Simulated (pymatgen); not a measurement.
# SrHg: X-ray and neutron lines compared

SrHg in the cubic space group Pm3̄m, a = 3.955 Å. Both patterns were computed from this one structure by kinematic theory, for X-rays of 0.2066 Å and neutrons of 1.1545 Å (nuclear scattering alone). The axis d doesn’t depend on the wavelength, so lines of the same planes stand at the same place.

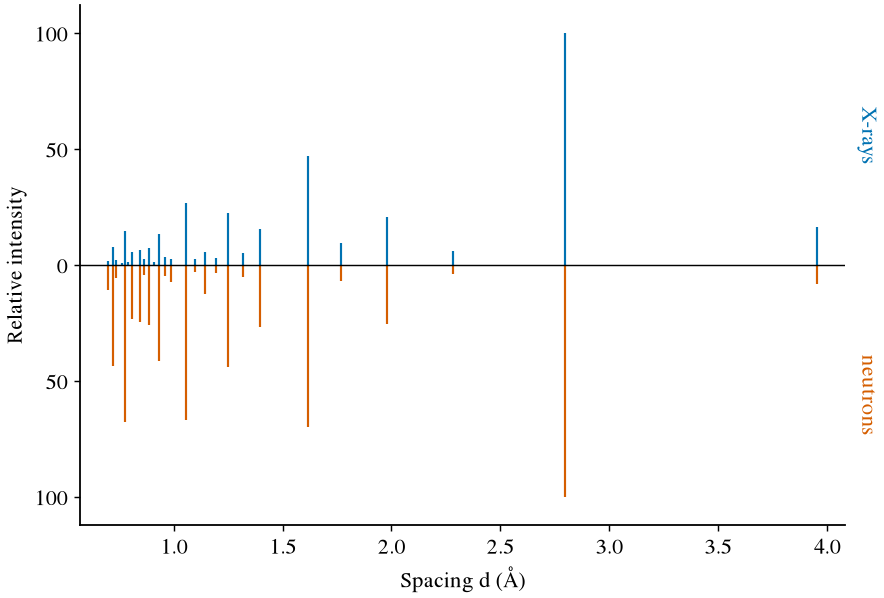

(110), at d = 2.797 Å, is the strongest line with both in the range shown. (431) goes from 15 % with X-rays to 68 % with neutrons. X-rays scatter from electrons, so Hg with 80 of them outweighs Sr with 38, and the atoms' scattering falls off towards small d. Neutrons scatter from nuclei, without such a fall-off, and with scattering lengths that have nothing to do with the number of electrons: 12.7 fm for Hg and 7.0 fm for Sr. Both patterns are scaled to their strongest line in the range shown, and some weak lines are left out.

Measured cost of the runs behind these results (pymatgen, SrHg), all on 1 thread of Arm Neoverse V1, shared host:

| run | wall time |
| --- | --- |
| X-ray powder pattern | 1.4 s |
| neutron powder pattern | 1.4 s |
